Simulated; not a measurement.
# Birefringence of BaTiO₃

BaTiO₃ (space group P4mm, No. 99); a = 4.000 Å and c = 4.018 Å. The run used PBE, from independent transitions between the bands, on a mesh of 6 × 6 × 6 k-points.

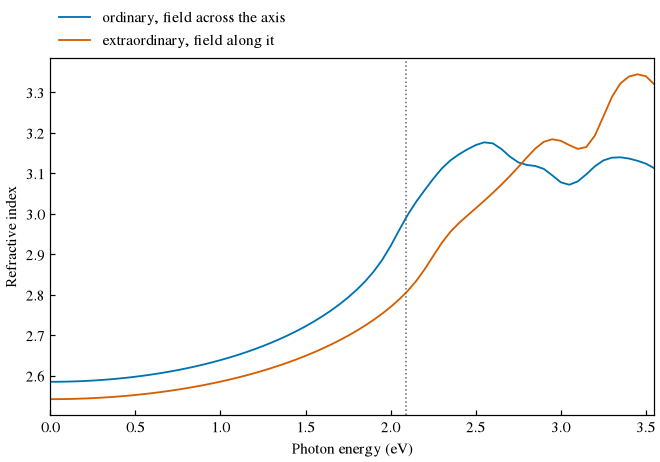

```
photon energy (eV)  ordinary  extraordinary  difference
                 0     2.585          2.542      −0.043
                 1     2.639          2.586      −0.053
```

In this calculation the crystal is optically negative below the gap: light polarised along the optic axis sees the lower index, and the difference far below the gap is −0.043. At 2.0 eV, just below the smallest vertical gap on the mesh of 2.09 eV, it is −0.151. The dotted line marks that gap. The run leaves out local fields, which act differently on the two directions, so the difference may come out otherwise with them.

Small bumps, above all near the onset, can be left over from the k-mesh. Excitons, which would raise the index near the gap, are left out. The smallest gap of all, 1.84 eV on the mesh, is indirect; the weak absorption that sets in there needs phonons and is missing here. PBE as a rule gives too small a gap, and with it too large a refractive index.

The run (SCF and optical response, PBE, BaTiO3, 5 atoms, k-mesh 6×6×6, cutoff 420 eV, dense mesh 6×6×6) took 26 s on 4 threads of Intel Xeon 6975P-C (Granite Rapids), shared host.
